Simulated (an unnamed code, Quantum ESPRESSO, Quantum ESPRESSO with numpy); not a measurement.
# Quantum ESPRESSO and the unnamed code on the carriers of BaO2, part 3 of 4

How far can the band-edge numbers of BaO2 be trusted? Compute them twice, with different programs.

Quantum ESPRESSO 7.5 and the unnamed code; DFT LDA, scalar-relativistic, plane waves, GBRV ultrasoft pseudopotentials (the session's first sound run).

So far. Step 2 (Ground state, Quantum ESPRESSO): At this level the gap is 1.66 eV on the k-mesh of the self-consistent run, which can miss the band edges. Step 4 (Effective masses, Quantum ESPRESSO): The refined gap is 1.656 eV, within a few meV of the value on the ground-state mesh. Spin–orbit coupling is left out, and with these heavy atoms it can move the edges and change the masses.

**5. Transport from the interpolated bands, Quantum ESPRESSO**

The bands are interpolated by star functions and summed on a fine mesh. With rigid bands and one relaxation time τ, the Seebeck coefficient is free of τ and the conductivities scale with it.

This step: DFT LDA, scalar-relativistic, plane waves, GBRV ultrasoft pseudopotentials (Quantum ESPRESSO with numpy post-processing).

This step gave:

```
hole density-of-states mass at 300 K     : 1.68 m_e, all valleys
electron density-of-states mass at 300 K : 0.607 m_e, all valleys; rough where light
gap used                                 : 1.656 eV
```

Mean of the diagonal. Table of Seebeck coefficient by n-type doping:

```tsv
n-type doping (cm^-3)	300 K (μV/K)	600 K (μV/K)	900 K (μV/K)
1.0e17	-626	-721	-784
1.0e18	-428	-523	-589
3.0e18	-335	-429	-495
1.0e19	-236	-327	-392
3.0e19	-152	-238	-301
1.0e20	-80.2	-152	-209
3.0e20	-50.2	-98.8	-140
1.0e21	-30.9	-58.3	-82.8
```

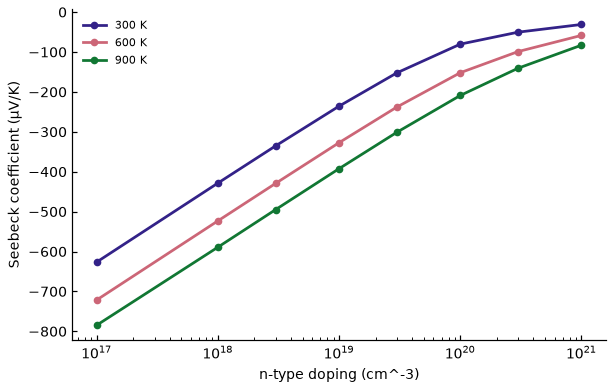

Seebeck coefficient, plotted against n-type doping.

Mean of the diagonal. The Seebeck coefficient by p-type doping:

```tsv
p-type doping (cm^-3)	300 K (μV/K)	600 K (μV/K)	900 K (μV/K)
1.0e17	770	930	982
1.0e18	572	732	816
3.0e18	478	637	722
1.0e19	376	534	619
3.0e19	286	441	524
1.0e20	198	343	422
3.0e20	139	262	332
1.0e21	104	187	241
```

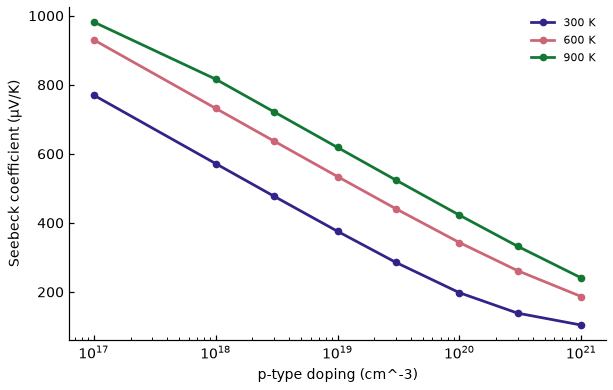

Seebeck coefficient, plotted against p-type doping.

Settings: bands on 12×12×12 points, 1820 star functions (5 a point), sums on 70×70×70; no shift of the gap.

**6. Deformation potentials, Quantum ESPRESSO**

Levels of different cells share no zero. Differences between bands need none; single edges are taken against the potential at the nuclei.

Numbers from this step:

- modulus for uniform scaling (Voigt): 86.8 GPa
- conduction volume potential: 1.918 eV, from the electrostatic potential at the nuclei
- valence volume potential: 1.694 eV, from the electrostatic potential at the nuclei
- longitudinal constants: 207.5, 78.8, 205.4 GPa, along x, y and z of the run's Cartesian frame, ions relaxed
- effective acoustic potentials: 2.04, 4.39 eV, electrons and holes, as the scattering model takes them: the volume part, with a shear part where a uniaxial potential or b and d were obtained; below cubic symmetry the r.m.s. over the strain directions that were run, each counted once
- bulk modulus: 50.2 GPa
- volume deformation potential of the gap: 0.224 eV, dE_gap/dlnV
- pressure coefficient of the gap: -81.3 meV/GPa

Central differences at +-0.01; hydro per unit volume strain; mean over a degenerate set; potential at the nuclei: smooth potential under a Gaussian of 0.2 Å, mean over atoms; neither reference gives absolute potentials. Deformation, by row:

```tsv
strain	band	point	kx (Å⁻¹)	ky (Å⁻¹)	kz (Å⁻¹)	dE/d(strain), from the electrostatic potential at the nuclei (eV)	the same from the deepest semicore band (eV)	lowest branch less the mean (eV)	highest branch less the mean (eV)
hydro	conduction	Γ	0	0	0	1.918	-	-	-
hydro	valence	T	0	0.922	-0.908	1.694	-	-	-
xx	conduction	Γ	0	0	0	1.863	-	-	-
xx	valence	T	0	0.922	-0.908	3.757	-	-	-
yy	conduction	Γ	0	0	0	2.806	-	-	-
yy	valence	T	0	0.922	-0.908	-3.971	-	-	-
zz	conduction	Γ	0	0	0	1.065	-	-	-
zz	valence	T	0	0.922	-0.908	5.296	-	-	-
```

One per cent more volume, by uniform scaling, moves the gap of 1.66 eV by +2 meV.

**7. Zone-centre phonons and dielectric response, Quantum ESPRESSO**

Polar scattering is set by the two dielectric constants and the longitudinal optical modes, which linear response at the zone centre gives.

This step: DFT LDA, scalar-relativistic, plane waves, GBRV ultrasoft pseudopotentials (Quantum ESPRESSO 7.5).

File ph.in:

```
phonons
 &inputph
    prefix='x',
    outdir='./tmp',
    fildyn='g.dyn',
    tr2_ph=1.0d-16,
    epsil=.true.,
 /
0.000000000 0.000000000 0.000000000
```

File scf.in:

```
 &control
    calculation='scf',
    prefix='x',
    outdir='./tmp',
    pseudo_dir='./pseudo',
    tprnfor=.true.,
    tstress=.true.,
 /
 &system
    ibrav=0,
    nat=3,
    ntyp=2,
    ecutwfc=45.0,
    ecutrho=270.0,
    occupations='fixed',
    nbnd=13,
 /
 &electrons
    conv_thr=1.0d-12,
    mixing_beta=0.7,
    electron_maxstep=100,
 /
ATOMIC_SPECIES
 Ba    137.3270  Ba.upf
 O      15.9990  O.upf
CELL_PARAMETERS angstrom
     1.954274262   -3.408227219    0.000000000
     1.954274262    3.408227219    0.000000000
     0.000000000    0.000000000    3.460118279
ATOMIC_POSITIONS crystal
 Ba     0.000000000   0.000000000   0.000000000
 O      0.391342786   0.608657214   0.500000000
 O      0.608657214   0.391342786   0.500000000
K_POINTS automatic
 8 8 6 0 0 0
```

On the command line:

```sh
$ OMP_NUM_THREADS=1 mpirun -n 4 ph.x -nk 4 -in ph.in > ph.out
```

The program printed:

```text
[banner, memory and clock lines left out]
Program PHONON v.7.5

     ./tmp/x.save/

     IMPORTANT: XC functional enforced from input :
     Exchange-correlation= PZ
                           (   1   1   0   0   0   0   0)
     Any further DFT definition will be discarded
     Please, verify this is what you really want

     G-vector sticks info

     Check: negative core charge=   -0.000002

     negative rho (up, down):  8.786E-02 0.000E+00
     Reading collected, re-writing distributed wavefunctions in ./tmp/

     Number and degeneracy of irreps per q-point
       N         xq(1)         xq(2)         xq(3)   N irreps
       1   0.000000000   0.000000000   0.000000000       9
     No degeneracy

     Calculation of q =    0.0000000   0.0000000   0.0000000

     phonons

     bravais-lattice index     =            0
     lattice parameter (alat)  =       7.4243  a.u.
     unit-cell volume          =     311.0510 (a.u.)^3
     number of atoms/cell      =            3
     number of atomic types    =            2
     kinetic-energy cut-off    =      45.0000  Ry
     charge density cut-off    =     270.0000  Ry
     convergence threshold     =      1.0E-16
     beta                      =       0.7000
     number of iterations used =            4
     Exchange-correlation= PZ
                           (   1   1   0   0   0   0   0)

     celldm(1)=    7.42429  celldm(2)=    0.00000  celldm(3)=    0.00000
     celldm(4)=    0.00000  celldm(5)=    0.00000  celldm(6)=    0.00000

     crystal axes: (cart. coord. in units of alat)
               a(1) = (  0.4974 -0.8675  0.0000 )
               a(2) = (  0.4974  0.8675  0.0000 )
               a(3) = (  0.0000  0.0000  0.8807 )

     reciprocal axes: (cart. coord. in units 2 pi/alat)
               b(1) = (  1.0052 -0.5764  0.0000 )
               b(2) = (  1.0052  0.5764 -0.0000 )
               b(3) = ( -0.0000  0.0000  1.1354 )

     Atoms inside the unit cell:

     Cartesian axes

     site n.  atom      mass           positions (alat units)
        1  Ba    137.3270   tau(    1) = (    0.00000    0.00000    0.00000  )
        2  O      15.9990   tau(    2) = (    0.49743    0.18852    0.44036  )
        3  O      15.9990   tau(    3) = (    0.49743   -0.18852    0.44036  )

     Computing dynamical matrix for
                    q = (   0.0000000   0.0000000   0.0000000 )

      9 Sym.Ops. (with q -> -q+G )

     G cutoff =  376.9763  (  23345 G-vectors)     FFT grid: ( 40, 40, 36)
     G cutoff =  251.3175  (  12655 G-vectors)  smooth grid: ( 32, 32, 27)
     number of k points=    84
                       cart. coord. in units 2pi/alat
        k(    1) = (   0.0000000   0.0000000   0.0000000), wk =   0.0052083
        k(    2) = (   0.0000000   0.0000000   0.1892404), wk =   0.0104167
        k(    3) = (   0.0000000   0.0000000   0.3784809), wk =   0.0104167
        k(    4) = (   0.0000000   0.0000000  -0.5677213), wk =   0.0052083
        k(    5) = (   0.1256466   0.0720456   0.0000000), wk =   0.0208333
        k(    6) = (   0.1256466   0.0720456   0.1892404), wk =   0.0416667
        k(    7) = (   0.1256466   0.0720456   0.3784809), wk =   0.0416667
        k(    8) = (   0.1256466   0.0720456  -0.5677213), wk =   0.0208333
        k(    9) = (   0.2512931   0.1440913   0.0000000), wk =   0.0208333
        k(   10) = (   0.2512931   0.1440913   0.1892404), wk =   0.0416667
        k(   11) = (   0.2512931   0.1440913   0.3784809), wk =   0.0416667
        k(   12) = (   0.2512931   0.1440913  -0.5677213), wk =   0.0208333
        k(   13) = (   0.3769397   0.2161369   0.0000000), wk =   0.0208333
        k(   14) = (   0.3769397   0.2161369   0.1892404), wk =   0.0416667
        k(   15) = (   0.3769397   0.2161369   0.3784809), wk =   0.0416667
        k(   16) = (   0.3769397   0.2161369  -0.5677213), wk =   0.0208333
[...]
k(   77) = (   0.0000000  -0.4322738   0.0000000), wk =   0.0104167
        k(   78) = (   0.0000000  -0.4322738   0.1892404), wk =   0.0208333
        k(   79) = (   0.0000000  -0.4322738   0.3784809), wk =   0.0208333
        k(   80) = (   0.0000000  -0.4322738  -0.5677213), wk =   0.0104167
        k(   81) = (  -1.0051726   0.0000000   0.0000000), wk =   0.0052083
        k(   82) = (  -1.0051726   0.0000000   0.1892404), wk =   0.0104167
        k(   83) = (  -1.0051726   0.0000000   0.3784809), wk =   0.0104167
        k(   84) = (  -1.0051726   0.0000000  -0.5677213), wk =   0.0052083

     PseudoPot. # 1 for Ba read from file:
     ./pseudo/Ba.upf
     Pseudo is Ultrasoft + core correction, Zval = 10.0
     Using radial grid of  907 points,  7 beta functions with:
                l(1) =   0
                l(2) =   0
                l(3) =   1
                l(4) =   1
                l(5) =   2
                l(6) =   2
                l(7) =   3
     Q(r) pseudized with  6 coefficients,  rinner =    1.700   1.700   1.700
                                                       1.700   1.700   1.700
                                                       1.700

     PseudoPot. # 2 for O  read from file:
     ./pseudo/O.upf
     Pseudo is Ultrasoft + core correction, Zval =  6.0
     Using radial grid of  737 points,  5 beta functions with:
                l(1) =   0
                l(2) =   0
                l(3) =   1
                l(4) =   1
                l(5) =   2
     Q(r) pseudized with  8 coefficients,  rinner =    0.900   0.900   0.900
                                                       0.900   0.900

     Mode symmetry, D_2h (mmm)  point group:

     Electric field:
     Dielectric constant
     Born effective charges as d Force / d E

     Atomic displacements:
     There are    9 irreducible representations

     Representation     1      1 modes -  To be done

     Representation     2      1 modes -  To be done

     Representation     3      1 modes -  To be done

     Representation     4      1 modes -  To be done

     Representation     5      1 modes -  To be done

     Representation     6      1 modes -  To be done

     Representation     7      1 modes -  To be done

     Representation     8      1 modes -  To be done

     Representation     9      1 modes -  To be done

     Alpha used in Ewald sum =   2.6000

     negative rho (up, down):  8.786E-02 0.000E+00

     Electric Fields Calculation

      thresh= 1.000E-02 alpha_mix =  0.700 |ddv_scf|^2 =  3.443E-07

      thresh= 5.868E-05 alpha_mix =  0.700 |ddv_scf|^2 =  8.724E-07

      thresh= 9.340E-05 alpha_mix =  0.700 |ddv_scf|^2 =  2.551E-08

      thresh= 1.597E-05 alpha_mix =  0.700 |ddv_scf|^2 =  1.770E-10

      thresh= 1.330E-06 alpha_mix =  0.700 |ddv_scf|^2 =  2.086E-12

[...]
(       4.331993088      -0.000000000       0.000000000 )
          (       0.000000000       4.105222899       0.000000000 )
          (       0.000000000       0.000000000       4.126224282 )

          Effective charges (d Force / dE) in cartesian axis without acoustic sum rule applied (asr)

           atom    1  Ba    Mean Z*:        2.94053
      Ex  (        3.34041        0.00000        0.00000 )
      Ey  (       -0.00000        2.35186        0.00000 )
      Ez  (        0.00000        0.00000        3.12931 )
           atom    2  O     Mean Z*:       -1.47252
      Ex  (       -1.67210        0.00000        0.00000 )
      Ey  (        0.00000       -1.17813        0.00000 )
      Ez  (        0.00000        0.00000       -1.56734 )
           atom    3  O     Mean Z*:       -1.47252
      Ex  (       -1.67210       -0.00000        0.00000 )
      Ey  (        0.00000       -1.17813        0.00000 )
      Ez  (        0.00000        0.00000       -1.56734 )

          Effective charges Sum: Mean:       -0.00452
             -0.00379        0.00000        0.00000
              0.00000       -0.00439        0.00000
              0.00000        0.00000       -0.00537

          Effective charges (d Force / dE) in cartesian axis with asr applied:
           atom    1  Ba    Mean Z*:        2.94203
      E*x (        3.34167       -0.00000        0.00000 )
      E*y (       -0.00000        2.35332        0.00000 )
      E*z (        0.00000        0.00000        3.13110 )
           atom    2  O     Mean Z*:       -1.47102
      E*x (       -1.67084        0.00000        0.00000 )
      E*y (        0.00000       -1.17666        0.00000 )
      E*z (        0.00000        0.00000       -1.56555 )
           atom    3  O     Mean Z*:       -1.47102
      E*x (       -1.67084       -0.00000        0.00000 )
      E*y (       -0.00000       -1.17666        0.00000 )
      E*z (        0.00000        0.00000       -1.56555 )

     Representation #   1 mode #   1

     Self-consistent Calculation

      thresh= 1.000E-02 alpha_mix =  0.700 |ddv_scf|^2 =  1.457E-05

      thresh= 3.818E-04 alpha_mix =  0.700 |ddv_scf|^2 =  7.934E-06

      thresh= 2.817E-04 alpha_mix =  0.700 |ddv_scf|^2 =  9.106E-07

      thresh= 9.542E-05 alpha_mix =  0.700 |ddv_scf|^2 =  9.082E-11

      thresh= 9.530E-07 alpha_mix =  0.700 |ddv_scf|^2 =  6.874E-12

      thresh= 2.622E-07 alpha_mix =  0.700 |ddv_scf|^2 =  1.026E-13

      thresh= 3.204E-08 alpha_mix =  0.700 |ddv_scf|^2 =  7.994E-16

[...]
End of self-consistent calculation

     Convergence has been achieved

     Representation #   2 mode #   2

     Self-consistent Calculation

[...]
End of self-consistent calculation

     Convergence has been achieved

     Representation #   3 mode #   3

     Self-consistent Calculation

[...]
End of self-consistent calculation

     Convergence has been achieved

     Representation #   4 mode #   4

     Self-consistent Calculation

[...]
End of self-consistent calculation

     Convergence has been achieved

     Representation #   5 mode #   5

     Self-consistent Calculation

[...]
End of self-consistent calculation

     Convergence has been achieved

     Representation #   6 mode #   6

     Self-consistent Calculation

[...]
End of self-consistent calculation

     Convergence has been achieved

     Representation #   7 mode #   7

     Self-consistent Calculation

[...]
End of self-consistent calculation

     Convergence has been achieved

     Representation #   8 mode #   8

     Self-consistent Calculation

[...]
End of self-consistent calculation

     Convergence has been achieved

     Representation #   9 mode #   9

     Self-consistent Calculation

      thresh= 1.000E-02 alpha_mix =  0.700 |ddv_scf|^2 =  2.621E-06

      thresh= 1.619E-04 alpha_mix =  0.700 |ddv_scf|^2 =  2.265E-07

      thresh= 4.760E-05 alpha_mix =  0.700 |ddv_scf|^2 =  1.424E-07

      thresh= 3.773E-05 alpha_mix =  0.700 |ddv_scf|^2 =  1.452E-08

      thresh= 1.205E-05 alpha_mix =  0.700 |ddv_scf|^2 =  2.626E-11

      thresh= 5.124E-07 alpha_mix =  0.700 |ddv_scf|^2 =  5.136E-14

      thresh= 2.266E-08 alpha_mix =  0.700 |ddv_scf|^2 =  4.673E-15

      thresh= 6.836E-09 alpha_mix =  0.700 |ddv_scf|^2 =  2.433E-18

     End of self-consistent calculation

     Convergence has been achieved

     Number of q in the star =    1
     List of q in the star:
          1   0.000000000   0.000000000   0.000000000

          Dielectric constant in cartesian axis

          (       4.331993088      -0.000000000       0.000000000 )
          (       0.000000000       4.105222899       0.000000000 )
          (       0.000000000       0.000000000       4.126224282 )

          Effective charges (d Force / dE) in cartesian axis without acoustic sum rule applied (asr)

           atom    1  Ba    Mean Z*:        2.94053
      Ex  (        3.34041        0.00000        0.00000 )
      Ey  (       -0.00000        2.35186        0.00000 )
      Ez  (        0.00000        0.00000        3.12931 )
           atom    2  O     Mean Z*:       -1.47252
      Ex  (       -1.67210        0.00000        0.00000 )
      Ey  (        0.00000       -1.17813        0.00000 )
      Ez  (        0.00000        0.00000       -1.56734 )
           atom    3  O     Mean Z*:       -1.47252
      Ex  (       -1.67210       -0.00000        0.00000 )
      Ey  (        0.00000       -1.17813        0.00000 )
      Ez  (        0.00000        0.00000       -1.56734 )

          Effective charges Sum: Mean:       -0.00452
             -0.00379        0.00000        0.00000
              0.00000       -0.00439        0.00000
              0.00000        0.00000       -0.00537

          Effective charges (d Force / dE) in cartesian axis with asr applied:
           atom    1  Ba    Mean Z*:        2.94203
      E*x (        3.34167       -0.00000        0.00000 )
      E*y (       -0.00000        2.35332        0.00000 )
      E*z (        0.00000        0.00000        3.13110 )
           atom    2  O     Mean Z*:       -1.47102
      E*x (       -1.67084        0.00000        0.00000 )
      E*y (        0.00000       -1.17666        0.00000 )
      E*z (        0.00000        0.00000       -1.56555 )
           atom    3  O     Mean Z*:       -1.47102
      E*x (       -1.67084       -0.00000        0.00000 )
      E*y (       -0.00000       -1.17666        0.00000 )
      E*z (        0.00000        0.00000       -1.56555 )

     Diagonalizing the dynamical matrix

     q = (    0.000000000   0.000000000   0.000000000 )

 **************************************************************************
     freq (    1) =      -0.218634 [THz] =      -7.292857 [cm-1]
     freq (    2) =      -0.215273 [THz] =      -7.180738 [cm-1]
     freq (    3) =      -0.198474 [THz] =      -6.620391 [cm-1]
     freq (    4) =       1.802765 [THz] =      60.133762 [cm-1]
     freq (    5) =       5.454421 [THz] =     181.939901 [cm-1]
     freq (    6) =       5.480763 [THz] =     182.818562 [cm-1]
     freq (    7) =       6.422973 [THz] =     214.247327 [cm-1]
     freq (    8) =       7.971083 [THz] =     265.886701 [cm-1]
     freq (    9) =      26.268009 [THz] =     876.206473 [cm-1]
 **************************************************************************

     Mode symmetry, D_2h (mmm)  point group:

     freq (   1-   1) =         -7.3  [cm-1]   --> B_1u            I
     freq (   2-   2) =         -7.2  [cm-1]   --> B_3u            I
     freq (   3-   3) =         -6.6  [cm-1]   --> B_2u            I
     freq (   4-   4) =         60.1  [cm-1]   --> B_3u            I
     freq (   5-   5) =        181.9  [cm-1]   --> B_1u            I
     freq (   6-   6) =        182.8  [cm-1]   --> B_1g            R
     freq (   7-   7) =        214.2  [cm-1]   --> B_2u            I
     freq (   8-   8) =        265.9  [cm-1]   --> B_2g            R
     freq (   9-   9) =        876.2  [cm-1]   --> A_g             R
```

ε∞:

```
4.33 0.00 0.00
0.00 4.11 0.00
0.00 0.00 4.13
```

Born charge (rows field, columns displacement), before the sum rule (e), principal values of the symmetric part by kind of site:

```tsv
atom	atoms with these values	low	middle	high	mean
Ba1	1	2.35	3.13	3.34	2.94
O2	2	-1.67	-1.57	-1.18	-1.47
```

In full for O2:

```
-1.67  0.00  0.00
 0.00 -1.18  0.00
 0.00  0.00 -1.57
```

Normalised displacements of the dynamical-matrix file; no sum rule. The modes at Γ (shares of kinetic energy by element, %) (negative means imaginary):

```tsv
mode	frequency (cm⁻¹)	symmetry	Ba %	O %
1	-7.3	B_1u I	81	19
2	-7.2	B_3u I	80	20
3	-6.6	B_2u I	81	19
4	60.1	B_3u I	20	80
5	181.9	B_1u I	19	81
6	182.8	B_1g R	0	100
7	214.2	B_2u I	19	81
8	265.9	B_2g R	0	100
9	876.2	A_g R	0	100
```

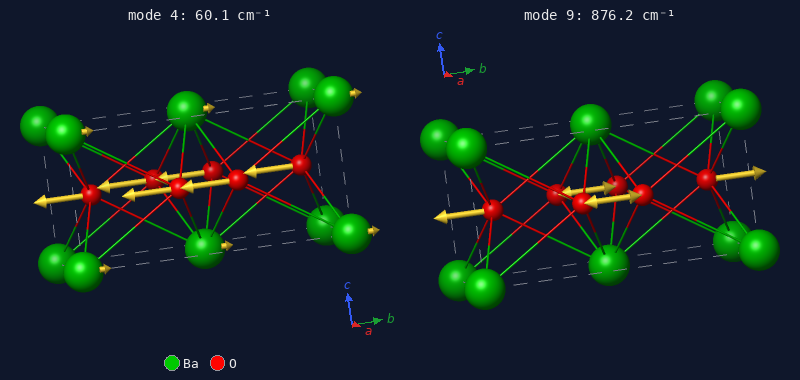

Displacement patterns of modes 4 and 9 at Γ; arrows are exaggerated. Some periodic images of atoms are drawn too.

(Part 3 of 4 ends here.)

[Launcher and loader lines and one remark on files are left out of these logs.]

[Logs are printed without paths, hosts, clocks, repeated set-up lines and the standing remarks that a program may print on its own settings, such as how far it seeks lower states.]

[Hosts, paths, dates, database ids (printed as entryN), source tags and the programs' standing remarks are cut or masked in the printed files.]
